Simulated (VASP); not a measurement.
# Counting the atoms in a cell of YRh₂Si₂

YRh₂Si₂ (space group I4/mmm, No. 139); a = 3.978 Å and c = 9.807 Å. The picture shows the structure after relaxing cell and atoms with PBEsol with D3(BJ) dispersion in VASP.

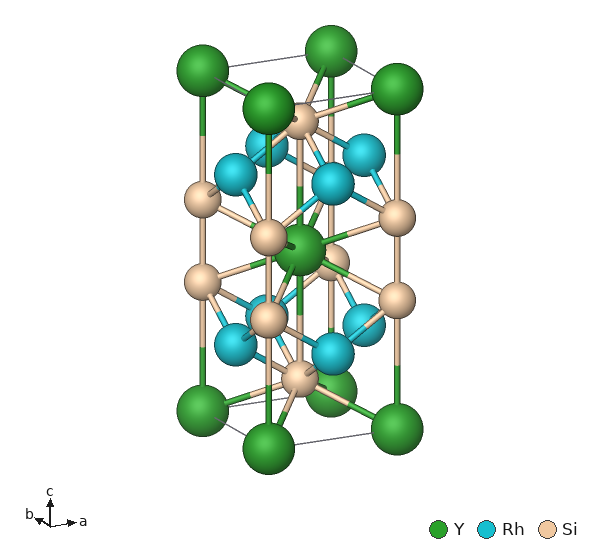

An atom on a face belongs half to this cell, one on an edge a quarter and one at a corner an eighth, since the neighbouring cells share it. That gives:

```
element        place  drawn  share of each  atoms
      Y  at a corner      8            1/8      1
      Y       inside      1              1      1
     Rh    on a face      8            1/2      4
     Si   on an edge      8            1/4      2
     Si       inside      2              1      2
```

So the cell holds 2 Y, 4 Rh and 4 Si, which is two formula units of YRh₂Si₂.

Its volume is 155.19 Å³ and the atoms in it weigh 701.77 u, so the density is 701.77 × 1.6605 / 155.19 = 7.51 g/cm³.

The relaxed cell's volume is 3.1 % smaller than the measured one.

Run time: 5.9 min on 2 MPI ranks of AMD EPYC 7R43 (Zen 3), shared host (VASP, cell relaxation, PBEsol+D3(BJ), YSi2Rh2, 5 atoms, k-mesh 6×6×6, cutoff 520 eV).
